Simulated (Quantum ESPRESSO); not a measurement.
Consider ZrO2 (Cubic zirconia), space group Fm-3m.

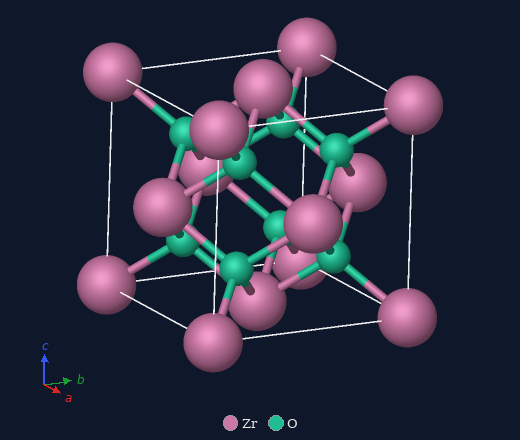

The structure (zirconium pink, oxygen teal). Some periodic images of atoms are drawn too.

```
CELL_PARAMETERS angstrom
-2.51451 0.00000 2.51451
0.00000 2.51451 2.51451
-2.51451 2.51451 0.00000
ATOMIC_POSITIONS crystal
Zr 0.00000 0.00000 0.00000
O 0.75000 0.75000 0.75000
O 0.25000 0.25000 0.25000
```

Method: DFT LDA, scalar-relativistic, plane waves, GBRV ultrasoft pseudopotentials (Quantum ESPRESSO 7.5). Run with cutoff 55 Ry, 8×8×8 k-mesh, fixed occupations, acoustic sum rule “simple”.

Degenerate modes summed, no LO-TO term.

The database entry behind the starting cell differs from later determinations by our own check (about 0.5 % short), so it need not match the best structure at ambient conditions.

Question: Give the infrared spectrum at this level of theory.

3 atoms give 6 optical modes at Γ; symmetry groups them and decides which can show, and 1 distinct line is stronger than 1 % of the strongest. The crystal has an inversion centre, so only odd (u) modes absorb infrared light. The strongest infrared line lies at 264 cm⁻¹ (T1u).

Lines of the infrared spectrum (strongest = 100):

```csv
position (cm⁻¹),lines merged,label,"IR intensity, relative"
264,3,T1u,100
582,3,T2g,0.0
```

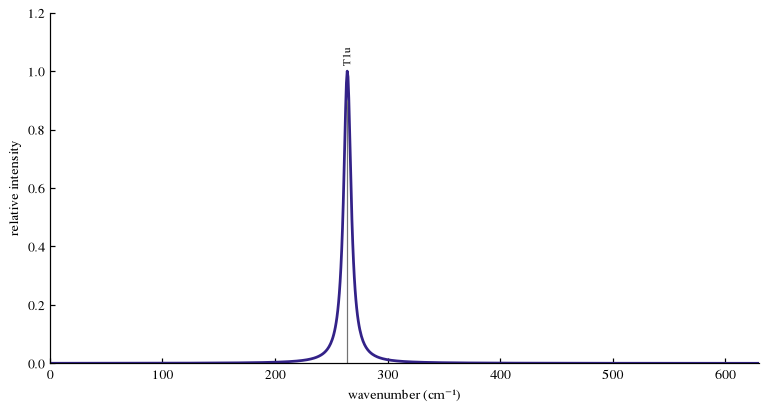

The infrared spectrum, broadened with Lorentzians of width 8 cm⁻¹; bars mark the lines.

Wall times in the study that this comes from, which may hold more runs than are used here (LDA, ZrO2, 3 atoms, k-mesh 8×8×8, cutoff 55 Ry), on shared hosts:

| program | run | hardware | wall time |
| --- | --- | --- | --- |
| Quantum ESPRESSO's pw.x | SCF | 4 MPI ranks of AMD EPYC 7B13 (Zen 3) | 6.4 s |
| Quantum ESPRESSO's ph.x | phonons by linear response | 4 MPI ranks of AMD EPYC 7B13 (Zen 3) | 81 s |
| Quantum ESPRESSO's dynmat.x | zone-centre modes, IR and Raman | 1 thread of AMD EPYC 7B13 (Zen 3) | 0.61 s |

Each time is that of one step. Some steps read the files of earlier runs, which need not all be listed here.

[Host names and launcher messages were left out of these logs when they were recorded.]

[Logs are printed without paths, hosts, clocks, repeated set-up lines and the standing remarks that a program may print on its own settings, such as how far it seeks lower states.]

[Hosts, paths, dates, database ids (printed as entryN), source tags and the programs' standing remarks are cut or masked in the printed files.]
